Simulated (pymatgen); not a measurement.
# KTiS₂: X-ray and neutron lines compared

KTiS₂ (space group R3̄m, No. 166), with a = 3.663 Å and c = 21.891 Å (computed by DFT). The two patterns below are simulations from the same structure, for Cu Kα radiation (1.5418 Å) and neutrons of 2.52 Å (without magnetic scattering). The axis Q = 4π sin θ/λ doesn’t depend on the wavelength, so lines of the same planes stand at the same place.

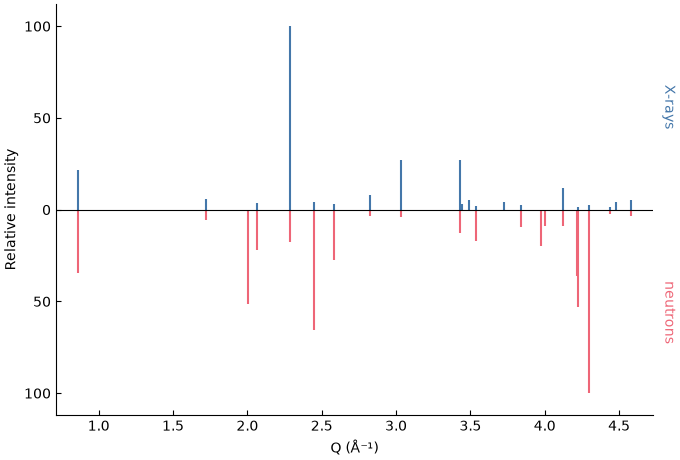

In the range that both cover, (104) (d = 2.744 Å) is the strongest line with X-rays and (119) (d = 1.463 Å) with neutrons. (119) goes from 2 % with X-rays to 100 % with neutrons. (104) goes from 100 % with X-rays to 18 % with neutrons. X-rays scatter from electrons, so Ti with 22 of them outweighs S with 16, and the atoms' scattering falls off towards high Q. Neutrons scatter from nuclei, without such a fall-off, and with scattering lengths that have nothing to do with the number of electrons: −3.4 fm for Ti, 3.7 fm for K and 2.8 fm for S. The negative sign of Ti means a phase opposite to that of the other nuclei. The X-ray pattern was computed with B factors of 1.0 to 1.2 Å², the neutron pattern with the atoms at rest. Both patterns are scaled to their strongest line in the range shown; lines under about 1 % are missing. The structure is taken as given: this run doesn't tell whether it is the form that the compound takes at room conditions.

Run times and hardware (pymatgen, KTiS2), all on 1 thread of AMD EPYC 9R14 (Zen 4), shared host:

| run | wall time |
| --- | --- |
| X-ray powder pattern | 1.8 s |
| neutron powder pattern | 2.4 s |
